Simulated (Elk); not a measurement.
**Run report: Rh, single-point calculation**

System: Rh (Fm-3m, 1 atom in the cell).
Method: DFT, LDA (Perdew-Wang), all-electron APW+lo, Dirac cores, scalar-relativistic bands; ground state, no spin polarisation (Elk 11.2.3 (patched build)).

The structure derives from an entry of the Crystallography Open Database.

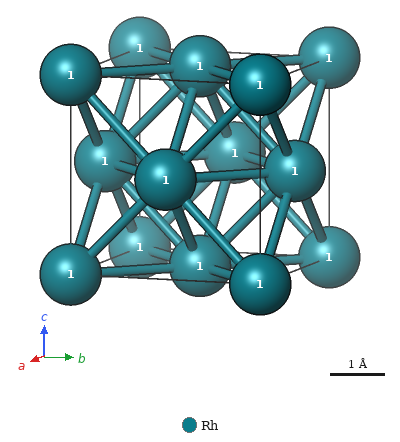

Figure 1. The input geometry (ball-and-stick view of the cell 4 times as large as that of the calculation, set on its symmetry axes, seen slightly off an axis; atoms are numbered from 1 in the order of the input).

### Input (elk.in)
```
tasks
  0

xctype
  3

rgkmax
  7.5

gmaxvr
  14.0

lmaxapw
  9

lmaxo
  7

lmaxi
  2

nrmtscf
  1.5

lradstp
  4

nempty
  5

epspot
  1e-06

epsengy
  0.0001

maxscl
  150

swidth
  0.001

sppath
  './'

avec
  0.00000000000 3.58641672562 3.58641672562
  3.58641672562 0.00000000000 3.58641672562
  3.58641672562 3.58641672562 0.00000000000

atoms
  1
  'Rh.in'
  1
  0.000000000000 0.000000000000 0.000000000000   0.000 0.000 0.000

ngridk
  12 12 12
```

Run on 1 thread of Intel Xeon (Sapphire Rapids), 64 GiB of memory available, shared host.

Launched with:
```bash
OMP_NUM_THREADS=1 elk
```

### Standard output
```
┌─────────────────────────────────┐
│ Elk code version 11.2.3 started │
└─────────────────────────────────┘

┌──────────────────┐
│ Current task : 0 │
└──────────────────┘

┌──────────────────┐
│ Elk code stopped │
└──────────────────┘
```

### INFO.OUT (set-up, first and last loops)
```
┌─────────────────────────┐
│ Elk code version 11.2.3 │
└─────────────────────────┘

All units are atomic (Hartree, Bohr, etc.)

┌─────────────────────────────────────────────────┐
│ Ground-state run starting from atomic densities │
└─────────────────────────────────────────────────┘

Lattice vectors :
   0.000000000       3.586416726       3.586416726
   3.586416726       0.000000000       3.586416726
   3.586416726       3.586416726       0.000000000

Reciprocal lattice vectors :
 -0.8759697754      0.8759697754      0.8759697754
  0.8759697754     -0.8759697754      0.8759697754
  0.8759697754      0.8759697754     -0.8759697754

Unit cell volume      :    92.25974489
Brillouin zone volume :    2.688607190

Muffin-tin inner radius fraction :   0.1000000000E-01

Nuclei treated as point charges

Species : 1 (Rh)
 parameters loaded from : Rh.in
 name : rhodium
 nuclear charge    :   -45.00000000
 electronic charge :    45.00000000
 atomic mass :    187585.2511
 muffin-tin radius :    2.330000000
 number of radial points in muffin-tin :    897
 inner part over the whole radius :   0.9556059640E-02
 number on inner part of muffin-tin    :    641
 approximate nuclear radius :   0.8524867730E-04
 number of mesh points to nuclear radius :    335
 atomic positions (lattice), magnetic fields (Cartesian) :
  1 :   0.00000000  0.00000000  0.00000000    0.00000000  0.00000000  0.00000000

Total number of atoms per unit cell :    1
Total muffin-tin volume :    52.98541892
 ratio of muffin-tin to unit cell volume :   0.5743070175

Spin treatment :
 spin-unpolarised

Number of Bravais lattice symmetries :   48
Number of crystal symmetries         :   48
Crystal has inversion symmetry
Real symmetric eigensolver will be used

k-point grid :     12    12    12
k-point offset :    0.000000000       0.000000000       0.000000000
k-point set is reduced with full crystal symmetry group
Total number of k-points :       72

Muffin-tin radius times maximum |G+k| :    7.500000000
 using average radius
Maximum |G+k| for APW functions       :    3.218884120
Maximum (1/2)|G+k|²                   :    5.180607490
Maximum |G| for potential and density :    14.00000000
Constant for pseudocharge density :    8
 order of it for each species :   15
 order of it for pair densities of each species (exact exchange by exxq0 0: 16) :   11
Radial integration step length :    4

G-vector grid sizes :     24    24    24
Number of G-vectors :     4279

Maximum angular momentum used for
 APW functions            :    9
 outer part of muffin-tin :    7
 inner part of muffin-tin :    2

Total nuclear charge    :   -45.00000000
Total core charge       :    28.00000000
Total valence charge    :    17.00000000
Total excess charge     :    0.000000000
Total electronic charge :    45.00000000

Effective Wigner radius, rₛ :   0.7880801259

Number of empty states         :      5
Total number of valence states :     14
Total number of core states    :     28

Third-order local-orbitals added for an l without core states : T
Total number of local-orbitals :     18

Exchange-correlation functional :      3     0     0
 Perdew-Wang/Ceperley-Alder, Phys. Rev. B 45, 13244 (1992)
 gradient requirement :    0
 local density approximation (LDA)

Smearing type :    3
 Fermi-Dirac
Smearing width :   0.1000000000E-02
Effective electronic temperature (K) :    315.7750248

Mixing type :    3
 Broyden mixing, J. Phys. A: Math. Gen. 17, L317 (1984)

Kohn-Sham potential initialised from atomic data

┌──────────────────────────────┐
│ Self-consistent loop started │
└──────────────────────────────┘

┌─────────────────┐
│ Loop number : 1 │
└─────────────────┘

Energies :
 Fermi                       :     0.29766419621196
 sum of occupied eigenvalues :     -2854.4162669170
 electron kinetic            :      4976.0980893311
 core electron kinetic       :      4829.0962164844
 Coulomb                     :     -9623.1360107887
 Coulomb potential           :     -7656.1843208859
 nuclear-nuclear             :     -647.18815533919
 electron-nuclear            :     -10316.243145417
 Hartree                     :      1340.2952899672
 Madelung                    :     -5795.0438503458
 xc potential                :     -174.33003536222
 exchange                    :     -129.76578652706
 correlation                 :     -4.2404027786477
 electron entropic           :    -0.51359431944053E-04
 total energy                :     -4781.0441621227

Charges :
 core                        :    28.00000000
 valence                     :    17.00000000
 interstitial                :    1.914501342
 muffin-tins (core leakage)
  species : 1 (Rh)
   atom 1                    :    43.08549866     ( -0.9670986785E-06)
 total in muffin-tins        :    43.08549866
 total calculated charge     :    44.99958807
 total charge                :    45.00000000
 error                       :   0.4119317790E-03

[... loops left out ...]

┌──────────────────┐
│ Loop number : 15 │
└──────────────────┘

Energies :
 Fermi                       :     0.43687034374472
 sum of occupied eigenvalues :     -2849.7785103465
 electron kinetic            :      4981.4887382644
 core electron kinetic       :      4829.5591867317
 Coulomb                     :     -9627.8533141695
 Coulomb potential           :     -7653.1700558468
 nuclear-nuclear             :     -647.18815533919
 electron-nuclear            :     -10329.004806683
 Hartree                     :      1348.3396478524
 Madelung                    :     -5801.2682862461
 xc potential                :     -178.09719276413
 exchange                    :     -130.08602912066
 correlation                 :     -4.2495125250484
 electron entropic           :    -0.98608672273048E-04
 total energy                :     -4780.7002161595

Charges :
 core                        :    28.00000000
 valence                     :    17.00000000
 interstitial                :    1.710069606
 muffin-tins (core leakage)
  species : 1 (Rh)
   atom 1                    :    43.28993039     ( -0.9759761710E-06)
 total in muffin-tins        :    43.28993039
 total calculated charge     :    44.99957436
 total charge                :    45.00000000
 error                       :   0.4256366763E-03

┌──────────────────────────────┐
│ Self-consistent loop stopped │
└──────────────────────────────┘

Wrote STATE.OUT
```

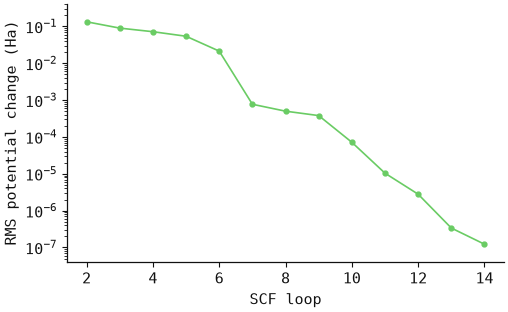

Figure 2. Convergence of the self-consistent field: RMS potential change against the SCF loop. The residual falls at every step.

### Results in brief

- outcome: converged
- space group (tolerance 0.01 Å): Fm-3m (225)
- total energy: −4780.700216 hartree
- Fermi energy: 0.436870 hartree
- wall time: 9.1 s
- peak memory: 0.04 GiB
